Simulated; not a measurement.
# Electron bands of SnO₂ by PBEsol and r²SCAN

SnO₂ in the tetragonal space group I4₁/amd, a = 4.011 Å and c = 10.244 Å. The same cell and path were run with PBEsol and r²SCAN. Each set has its zero at its own valence-band top.

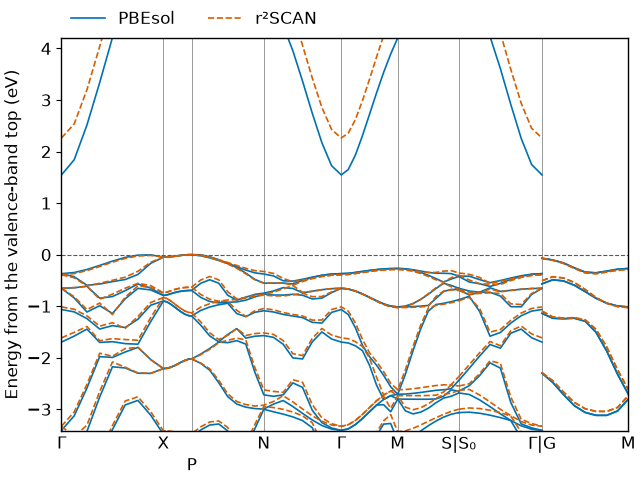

| functional | gap on the path (eV) | smallest vertical gap (eV) | valence top | conduction bottom |
| --- | --- | --- | --- | --- |
| PBEsol | 1.55 | 1.92 | P | Γ |
| r²SCAN | 2.26 | 2.65 | P | Γ |

r²SCAN gives the widest gap on this path, 2.26 eV, and PBEsol the narrowest, 1.55 eV: 0.71 eV apart. Both band edges stay at the same points. The run leaves out spin–orbit coupling, which for Sn splits and shifts bands noticeably. SnO₂ normally takes another structure (P4₂/mnm).

Values given without a source come from calculations.

Measured cost of the runs behind these results (SCF, dense-mesh levels and bands, from a saved state, SnO2, 6 atoms, k-mesh 8×8×8, cutoff 600 eV, dense mesh 12×12×12), all on 4 threads of Arm Neoverse V1, shared host:

| level | wall time |
| --- | --- |
| PBEsol | 15 s |
| r2SCAN | 21 s |

Each time is that of one step. Some steps read the files of earlier runs, which need not all be listed here.
